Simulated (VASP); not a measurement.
# Driving VASP from ASE on ZnO (zincite), part 2 of 3

Do ASE scripts that read ZnO (zincite) from different structure formats give one answer, and do several routes find one equilibrium volume? All runs use r2SCAN. Left out of this account: 1 further run (fields: a reference on another mesh). The start is a cell from a database of measured crystal structures.

VASP 6.6.1; r2SCAN; plane waves and PAW (Zn, O).

So far. Step 2 (Self-consistent run (r2SCAN, through ASE)): The pressure is -0.11 GPa and the largest force 0.086 eV/Å, so the cell is not at a minimum at these settings. Step 3 (Self-consistent run (r2SCAN, through ASE), try 2): The energy lies -0.02 meV an atom from the first script, on another mesh.

## (4) Relaxing cell and atoms (r2SCAN, through ASE)

Properties are meant for the cell that this level of theory prefers, so cell and atoms are relaxed first (ISIF = 3) until forces and stress are small; EDIFFG sets the threshold.

Contents of run.py:

```python
import numpy as np
from ase.calculators.vasp import Vasp
from ase import Atoms

atoms = Atoms(['Zn', 'Zn', 'O', 'O'],
              cell=[[3.249308, 0.0, 0.0], [-1.624654, 2.81398327, 0.0], [0.0, 0.0, 5.205709]],
              scaled_positions=[[0.33333333, 0.66666667, 0.5], [0.66666667, 0.33333333, 0.0], [0.66666667, 0.33333333, 0.37901], [0.33333333, 0.66666667, 0.87901]],
              pbc=True)

calc = Vasp(
    xc='r2scan',
    pp='PBE',
    prec='Accurate',
    encut=520,
    ediff=1e-06,
    nelm=100,
    ismear=-1,
    sigma=0.05,
    lreal=False,
    algo='Normal',
    lasph=True,
    nbands=24,
    lorbit=11,
    lwave=False,
    lcharg=False,
    kpar=4,
    ibrion=2,
    nsw=60,
    isif=3,
    ediffg=-0.01,
    pp_version='64',
    setups={'Zn': '', 'O': ''},
    kpts=(8, 8, 5),
    gamma=True,
    txt='vasp.out',
)
atoms.calc = calc

print("energy (eV):", round(atoms.get_potential_energy(), 6))
print("Fermi level (eV):", round(calc.get_fermi_level(), 4))
print("forces (eV/A):")
print(np.round(atoms.get_forces(), 4))
print("stress (GPa, Voigt, tension positive):", np.round(atoms.get_stress() * 160.21766, 3))
print("cell (A, degrees):", np.round(atoms.cell.cellpar(), 4))
print("volume (A^3):", round(atoms.get_volume(), 4))
print("positions:")
print(np.round(atoms.get_scaled_positions(), 5))
```

Potentials, in the order of the species: Zn and O (PBE family, release 64).

Command:

```console
> export ASE_VASP_COMMAND="mpirun -np 4 vasp_std"
> python run.py
```

The log of the run:

```text
energy (eV): -36.318363
Fermi level (eV): 1.505
forces (eV/A):
[[ 0.     -0.      0.0037]
 [-0.      0.      0.0037]
 [ 0.      0.     -0.0037]
 [ 0.     -0.     -0.0037]]
stress (GPa, Voigt, tension positive): [-0.042 -0.042 -0.039 -0.    -0.    -0.   ]
cell (A, degrees): [  3.2432   3.2432   5.2206  90.      90.     120.    ]
volume (A^3): 47.554
positions:
[[0.33333 0.66667 0.4994 ]
 [0.66667 0.33333 0.9994 ]
 [0.66667 0.33333 0.37961]
 [0.33333 0.66667 0.87961]]
```

Elapsed: 54 s, on 4 MPI ranks of Intel Xeon Platinum 8259CL at 2.50GHz (Skylake/Cascade Lake), shared host; peak memory 0.7 GiB.

The INCAR that ASE wrote:

```
ENCUT = 520.000000
SIGMA = 0.050000
EDIFF = 1.00e-06
EDIFFG = -1.00e-02
ALGO = Normal
METAGGA = R2SCAN
PREC = Accurate
IBRION = 2
ISIF = 3
ISMEAR = -1
KPAR = 4
LORBIT = 11
NBANDS = 24
NELM = 100
NSW = 60
LASPH = .TRUE.
LCHARG = .FALSE.
LWAVE = .FALSE.
LREAL = .FALSE.
```

The KPOINTS that ASE wrote:

```
KPOINTS created by Atomic Simulation Environment
0
Gamma
8 8 5
0 0 0
```

VASP's own log, vasp.out:

```text
[... set-up lines as in an earlier step ...]
 entering main loop
       N       E                     dE             d eps       ncg     rms          rms(c)
DAV:   1     0.260348618012E+03    0.26035E+03   -0.19137E+04  1464   0.224E+03
DAV:   2    -0.184989513169E+02   -0.27885E+03   -0.26541E+03  1568   0.430E+02
DAV:   3    -0.461789336774E+02   -0.27680E+02   -0.27466E+02  1640   0.143E+02
DAV:   4    -0.465914537607E+02   -0.41252E+00   -0.41231E+00  1656   0.185E+01
DAV:   5    -0.465937556712E+02   -0.23019E-02   -0.23019E-02  1672   0.131E+00    0.143E+01
DAV:   6    -0.359847154590E+02    0.10609E+02   -0.53914E+00  2024   0.707E+01    0.101E+01
DAV:   7    -0.363342651892E+02   -0.34955E+00   -0.49465E+00  1440   0.206E+01    0.518E+00
DAV:   8    -0.363504529244E+02   -0.16188E-01   -0.58802E-01  2224   0.956E+00    0.281E+00
DAV:   9    -0.363196420417E+02    0.30811E-01   -0.13152E-01  1656   0.359E+00    0.525E-01
DAV:  10    -0.363166181365E+02    0.30239E-02   -0.36235E-02  2176   0.265E+00    0.171E-01
DAV:  11    -0.363170268022E+02   -0.40867E-03   -0.78516E-03  1552   0.821E-01    0.375E-02
DAV:  12    -0.363170037409E+02    0.23061E-04   -0.17788E-04  1576   0.133E-01    0.335E-02
DAV:  13    -0.363169679272E+02    0.35814E-04   -0.69529E-05  1944   0.142E-01    0.423E-03
DAV:  14    -0.363169662727E+02    0.16545E-05   -0.22854E-05  1672   0.392E-02    0.142E-02
DAV:  15    -0.363169693678E+02   -0.30951E-05   -0.67219E-06  1536   0.243E-02    0.447E-03
DAV:  16    -0.363169681322E+02    0.12357E-05   -0.62636E-07   984   0.130E-02    0.186E-03
DAV:  17    -0.363169688126E+02   -0.68039E-06   -0.64755E-07   776   0.812E-03
   1 F= -.36316969E+02 E0= -.36316969E+02  d E =-.363170E+02
 curvature:   0.00 expect dE= 0.000E+00 dE for cont linesearch  0.000E+00
 trial: gam= 0.00000 g(F)=  0.143E-02 g(S)=  0.220E-02 ort = 0.000E+00 (trialstep = 0.100E+01)
 search vector abs. value=  0.363E-02
 bond charge predicted
       N       E                     dE             d eps       ncg     rms          rms(c)
DAV:   1    -0.363231747457E+02   -0.62066E-02   -0.67257E-01  1472   0.654E+00    0.604E-01
DAV:   2    -0.363204874165E+02    0.26873E-02   -0.30304E-02  1688   0.228E+00    0.349E-01
DAV:   3    -0.363183462344E+02    0.21412E-02   -0.15251E-03  1960   0.658E-01    0.107E-01
DAV:   4    -0.363182108626E+02    0.13537E-03   -0.84556E-04  1800   0.306E-01    0.210E-02
DAV:   5    -0.363182209355E+02   -0.10073E-04   -0.13008E-04  1528   0.129E-01    0.118E-02
DAV:   6    -0.363182224688E+02   -0.15332E-05   -0.54867E-06  1728   0.668E-02    0.667E-03
DAV:   7    -0.363182218473E+02    0.62150E-06   -0.14300E-06   840   0.212E-02
   2 F= -.36318222E+02 E0= -.36318222E+02  d E =-.125303E-02
 trial-energy change:   -0.001253  1 .order   -0.001190   -0.003632    0.001251
 step:   0.7579(harm=  0.7438)  dis= 0.00315  next Energy=   -36.318372 (dE=-0.140E-02)
 bond charge predicted
       N       E                     dE             d eps       ncg     rms          rms(c)
DAV:   1    -0.363186690095E+02   -0.44654E-03   -0.39237E-02  1440   0.159E+00    0.146E-01
DAV:   2    -0.363184766021E+02    0.19241E-03   -0.17580E-03  1720   0.557E-01    0.845E-02
DAV:   3    -0.363183664549E+02    0.11015E-03   -0.88010E-05  1896   0.156E-01    0.260E-02
DAV:   4    -0.363183629315E+02    0.35234E-05   -0.48313E-05  1832   0.737E-02    0.498E-03
DAV:   5    -0.363183631082E+02   -0.17672E-06   -0.74657E-06  1512   0.300E-02
   3 F= -.36318363E+02 E0= -.36318363E+02  d E =-.139430E-02
 curvature:  -0.37 expect dE=-0.297E-05 dE for cont linesearch -0.641E-06
 trial: gam= 0.00000 g(F)=  0.268E-05 g(S)=  0.533E-05 ort =-0.792E-04 (trialstep = 0.952E+00)
 search vector abs. value=  0.801E-05
 reached required accuracy - stopping structural energy minimisation
```

Parts of OUTCAR (step 4):

```text
 Found     30 irreducible k-points:

   NELECT =      36.0000    total number of electrons

 E-fermi :   1.5050

 k-point     1 :       0.0000    0.0000    0.0000
  band No.  band energies     occupation
    ...
     14       0.0521      2.00000
     15       0.0521      2.00000
     16       0.7619      2.00000
     17       0.8578      2.00000
     18       0.8578      2.00000
     19       2.0823      0.00002
     20       6.7001      0.00000
     21       9.6687      0.00000
     22      14.5444      0.00000
     23      14.5446      0.00000
    ...

 k-point     2 :       0.1250   -0.0000    0.0000
  band No.  band energies     occupation
    ...
     14      -0.4925      2.00000
     15      -0.1575      2.00000
     16       0.1082      2.00000
     17       0.6564      2.00000
     18       0.7435      2.00000
     19       3.0448      0.00000
     20       7.3350      0.00000
     21       9.6460      0.00000
     22      13.0492      0.00000
     23      14.7167      0.00000
    ...

  Total        0.0123363      0.0123363      0.0117236      0.0000000      0.0000000      0.0000000
  in kB        0.4156312      0.4156312      0.3949883      0.0000000      0.0000000      0.0000000
  external PRESSURE =       0.4087502 kB  Pullay stress =       0.0000000 kB

  energy-cutoff  :      520.00
  volume of cell :       47.55
      direct lattice vectors                 reciprocal lattice vectors
     3.243170441  0.000000000 -0.000000000     0.308340255  0.178020329  0.000000000
    -1.621585221  2.808667988  0.000000000     0.000000000  0.356040659  0.000000000
    -0.000000000 -0.000000000  5.220555148     0.000000000 -0.000000000  0.191550510

 POSITION                                       TOTAL-FORCE (eV/Angst)
 -----------------------------------------------------------------------------------
     -0.00000      1.87245      2.60712         0.000000     -0.000000      0.003726
      1.62159      0.93622      5.21740        -0.000000      0.000000      0.003726
      1.62159      0.93622      1.98180         0.000000      0.000000     -0.003726
     -0.00000      1.87245      4.59208         0.000000     -0.000000     -0.003726
 -----------------------------------------------------------------------------------
    total drift:                                0.000005     -0.000001     -0.079281

  FREE ENERGIE OF THE ION-ELECTRON SYSTEM (eV)
  ---------------------------------------------------
  free  energy   TOTEN  =       -36.3183631082 eV

  energy  without entropy=      -36.3183630247  energy(sigma->0) =      -36.31836307

 reached required accuracy - stopping structural energy minimisation

 total charge
# of ion       s       p       d       tot
------------------------------------------
    1        0.436   0.481   9.921  10.839
    2        0.436   0.481   9.921  10.839
    3        1.553   3.486   0.000   5.038
    4        1.553   3.486   0.000   5.038
--------------------------------------------------
tot          3.978   7.934  19.842  31.754

[... 7 parts as in an earlier step ...]

[... 6 further parts left out ...]
```

CONTCAR:

```
Zn O
   1.00000000000000
     3.2431704411385427    0.0000000000000000   -0.0000000000000000
    -1.6215852205692713    2.8086679881241690    0.0000000000000000
    -0.0000000000000000   -0.0000000000000000    5.2205551478553396
  Zn              O
     2     2
Direct
     0.3333333300000021    0.6666666699999979    0.4993951002470201
     0.6666666699999979    0.3333333300000021    0.9993951002470201
     0.6666666699999979    0.3333333300000021    0.3796148997529809
     0.3333333300000021    0.6666666699999979    0.8796148997529809
```

The run keeps the 12 symmetry operations of its start, so it cannot find a distortion of lower symmetry.

The steps of the relaxation:

```
step  energy less that of the first step (eV)  largest force (eV/Å)  pressure (GPa)  volume (Å³)
   1                                   0.0000                0.0860           -0.11        47.60
   2                                  -0.0013                0.0315            0.08        47.54
   3                                  -0.0014                0.0037            0.04        47.55
```

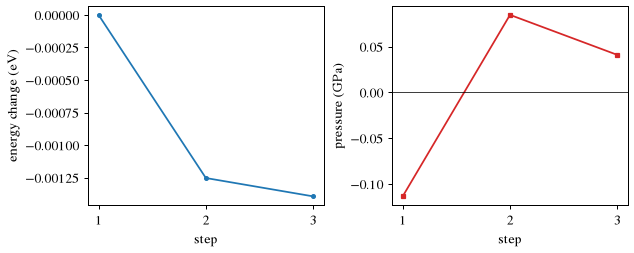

Energy and pressure along the relaxation.

```
conventional cell, symmetrised  before  after  change
                         a (Å)   3.249  3.243  -0.2 %
                         b (Å)   3.249  3.243  -0.2 %
                         c (Å)   5.206  5.221  +0.3 %
              volume (Å³/atom)   11.90  11.89  -0.1 %
```

Final coordinates:

```xyz
4
Lattice="3.2432 0.0000 0.0000 -1.6216 2.8087 0.0000 0.0000 0.0000 5.2206" Properties=species:S:1:pos:R:3 pbc="T T T"
Zn    0.0000    1.8724    2.6071
Zn    1.6216    0.9362   -0.0032
O     1.6216    0.9362    1.9818
O     0.0000    1.8724    4.5921
```

This step gave:

| Property | Result |
| --- | --- |
| irreducible k-points | 30 |
| Fermi energy | 1.505 eV |
| pressure | 0.04088 GPa |
| SCF cycles over all ionic steps | 29 |
| gap on the k-mesh | 1.224 eV |
| least direct gap on the k-mesh | 1.224 eV |

It ends with a largest force of 0.004 eV/Å and a pressure of 0.04 GPa.

## (5) Equation of state by an ASE loop (r2SCAN)

An ASE loop scales the volume and fits the energies, which gives the bulk modulus from energies alone.

Contents of run.py:

```python
import numpy as np
from ase.calculators.vasp import Vasp
from ase.io import read
from ase.eos import EquationOfState
from ase.units import GPa

atoms = read('structure.vasp')

calc = Vasp(
    xc='r2scan',
    pp='PBE',
    prec='Accurate',
    encut=520,
    ediff=1e-06,
    nelm=100,
    ismear=-1,
    sigma=0.05,
    lreal=False,
    algo='Normal',
    lasph=True,
    nbands=24,
    lorbit=11,
    lwave=False,
    lcharg=False,
    kpar=4,
    isif=2,
    pp_version='64',
    setups={'Zn': '', 'O': ''},
    kpts=(8, 8, 5),
    gamma=True,
    txt='vasp.out',
)
atoms.calc = calc

cell, volumes, energies = atoms.get_cell(), [], []
for x in [0.94, 0.96, 0.98, 1.0, 1.02, 1.04, 1.06]:
    atoms.set_cell(cell * x ** (1 / 3), scale_atoms=True)
    volumes.append(atoms.get_volume())
    energies.append(atoms.get_potential_energy())
    print(f"{x:.2f}  V = {volumes[-1]:.4f} A^3  E = {energies[-1]:.6f} eV")
v0, e0, b0 = EquationOfState(volumes, energies, eos="birchmurnaghan").fit()
print(f"V0 = {v0:.4f} A^3  E0 = {e0:.6f} eV  B0 = {b0 / GPa:.2f} GPa")
```

Contents of structure.vasp:

```
ZnO
1.0
    3.2493080000      0.0000000000      0.0000000000
   -1.6246540000      2.8139832727      0.0000000000
    0.0000000000      0.0000000000      5.2057090000
Zn O
2 2
Direct
    0.3333333333      0.6666666667      0.5000000000
    0.6666666667      0.3333333333      0.0000000000
    0.6666666667      0.3333333333      0.3790100000
    0.3333333333      0.6666666667      0.8790100000
```

The log of the run:

```text
0.94  V = 44.7425 A^3  E = -36.228972 eV
0.96  V = 45.6945 A^3  E = -36.279862 eV
0.98  V = 46.6464 A^3  E = -36.308280 eV
1.00  V = 47.5984 A^3  E = -36.316969 eV
1.02  V = 48.5504 A^3  E = -36.307801 eV
1.04  V = 49.5023 A^3  E = -36.282593 eV
1.06  V = 50.4543 A^3  E = -36.243390 eV
V0 = 47.5644 A^3  E0 = -36.316954 eV  B0 = 150.06 GPa
```

Wall time 3.4 min (4 MPI ranks); peak memory 0.74 GiB.

ASE turned this into the INCAR:

```
ENCUT = 520.000000
SIGMA = 0.050000
EDIFF = 1.00e-06
ALGO = Normal
METAGGA = R2SCAN
PREC = Accurate
ISIF = 2
ISMEAR = -1
KPAR = 4
LORBIT = 11
NBANDS = 24
NELM = 100
LASPH = .TRUE.
LCHARG = .FALSE.
LWAVE = .FALSE.
LREAL = .FALSE.
```

ASE turned this into the KPOINTS:

```
KPOINTS created by Atomic Simulation Environment
0
Gamma
8 8 5
0 0 0
```

vasp.out (the last of its runs):

```text
[banner, memory and clock lines left out]
running    4 mpi-ranks, on    1 nodes
 distrk:  each k-point on    1 cores,    4 groups
 distr:  one band on    1 cores,    1 groups

 POSCAR found type information on POSCAR ZnO
 POSCAR found :  2 types and       4 ions
 [... a notice as in an earlier step ...]

 LDA part: xc-table for (None), standard interpolation
 POSCAR, INCAR and KPOINTS ok, starting setup
 FFT: planning ... GRIDC
 FFT: planning ... GRID_SOFT
 FFT: planning ... GRID
 WAVECAR not read
 WARNING: random wavefunctions but no delay for mixing, default for NELMDL
 entering main loop
       N       E                     dE             d eps       ncg     rms          rms(c)
DAV:   1     0.264763202060E+03    0.26476E+03   -0.19217E+04  1440   0.221E+03
DAV:   2    -0.175051601184E+02   -0.28227E+03   -0.26787E+03  1576   0.431E+02
DAV:   3    -0.461471490094E+02   -0.28642E+02   -0.28431E+02  1648   0.143E+02
DAV:   4    -0.465852176890E+02   -0.43807E+00   -0.43785E+00  1672   0.190E+01
DAV:   5    -0.465876893548E+02   -0.24717E-02   -0.24716E-02  1672   0.135E+00    0.131E+01
DAV:   6    -0.358818150754E+02    0.10706E+02   -0.55659E+00  2024   0.728E+01    0.916E+00
DAV:   7    -0.362520646102E+02   -0.37025E+00   -0.48290E+00  1440   0.202E+01    0.486E+00
DAV:   8    -0.362762831846E+02   -0.24219E-01   -0.57884E-01  2224   0.953E+00    0.262E+00
DAV:   9    -0.362458267311E+02    0.30456E-01   -0.13910E-01  1736   0.362E+00    0.512E-01
DAV:  10    -0.362428867766E+02    0.29400E-02   -0.33939E-02  2088   0.255E+00    0.160E-01
DAV:  11    -0.362434865006E+02   -0.59972E-03   -0.78194E-03  1560   0.818E-01    0.506E-02
DAV:  12    -0.362434228881E+02    0.63612E-04   -0.18613E-04  1584   0.140E-01    0.325E-02
DAV:  13    -0.362433898594E+02    0.33029E-04   -0.86453E-05  1920   0.176E-01    0.699E-03
DAV:  14    -0.362433855641E+02    0.42953E-05   -0.27100E-05  1840   0.506E-02    0.154E-02
DAV:  15    -0.362433882152E+02   -0.26511E-05   -0.51164E-06  1544   0.225E-02    0.715E-03
DAV:  16    -0.362433899842E+02   -0.17690E-05   -0.23859E-06  1144   0.153E-02    0.157E-03
DAV:  17    -0.362433899928E+02   -0.85702E-08   -0.54640E-07   792   0.690E-03
   1 F= -.36243390E+02 E0= -.36243390E+02  d E =-.202163E-06
```

Parts of OUTCAR (step 5):

```text
   ENCUT  =  520.0 eV  38.22 Ry    6.18 a.u.   6.16  6.16  9.87*2*pi/ulx,y,z

   NELECT =      36.0000    total number of electrons

 E-fermi :   0.9374

 k-point     1 :       0.0000    0.0000    0.0000
  band No.  band energies     occupation
    ...
     14      -0.4297      2.00000
     15      -0.4296      2.00000
     16       0.2721      2.00000
     17       0.3291      1.99999
     18       0.3291      1.99999
     19       1.4675      0.00005
     20       5.9372      0.00000
     21       8.9762      0.00000
     22      13.6688      0.00000
     23      13.6688      0.00000
    ...

  Total       -2.5739971     -2.5739971     -2.2054657      0.0000000      0.0000000     -0.0000000
  in kB      -81.7373388    -81.7373388    -70.0346147      0.0000000      0.0000000     -0.0000000
  external PRESSURE =     -77.8364308 kB  Pullay stress =       0.0000000 kB

 POSITION                                       TOTAL-FORCE (eV/Angst)
 -----------------------------------------------------------------------------------
     -0.00000      1.91278      2.65390         0.000000     -0.000000     -0.064028
      1.65652      0.95639      0.00000        -0.000000      0.000000     -0.064028
      1.65652      0.95639      2.01171        -0.000000      0.000000      0.064028
     -0.00000      1.91278      4.66562        -0.000000      0.000000      0.064028
 -----------------------------------------------------------------------------------
    total drift:                                0.000000      0.000001     -0.042157

  FREE ENERGIE OF THE ION-ELECTRON SYSTEM (eV)
  ---------------------------------------------------
  free  energy   TOTEN  =       -36.2433899928 eV

  energy  without entropy=      -36.2433897906  energy(sigma->0) =      -36.24338989

[... 4 parts as in an earlier step ...]

[... 12 further parts left out ...]
```

Numbers from this step:

| Item | Value |
| --- | --- |
| bulk modulus | 150.1 GPa |
| equilibrium volume of the fit | 11.89 Å³/atom |

The fitted volume lies +0.02 % from the relaxed one.

(Continued in part 3 of 3.)

[Lines on the potential files, build, host, timing and source positions are cut from VASP's logs without a mark.]

[Logs are printed without paths, hosts, clocks, repeated set-up lines and the standing remarks that a program may print on its own settings, such as how far it seeks lower states.]

[Hosts, paths, dates, database ids (printed as entryN), source tags and the programs' standing remarks are cut or masked in the printed files.]

[A measured line is paired with the nearest computed mode of its activity, which favours agreement.]

[In band tables of VASP the shares of atoms and orbitals are scaled to a sum of 1 inside the atoms' spheres.]
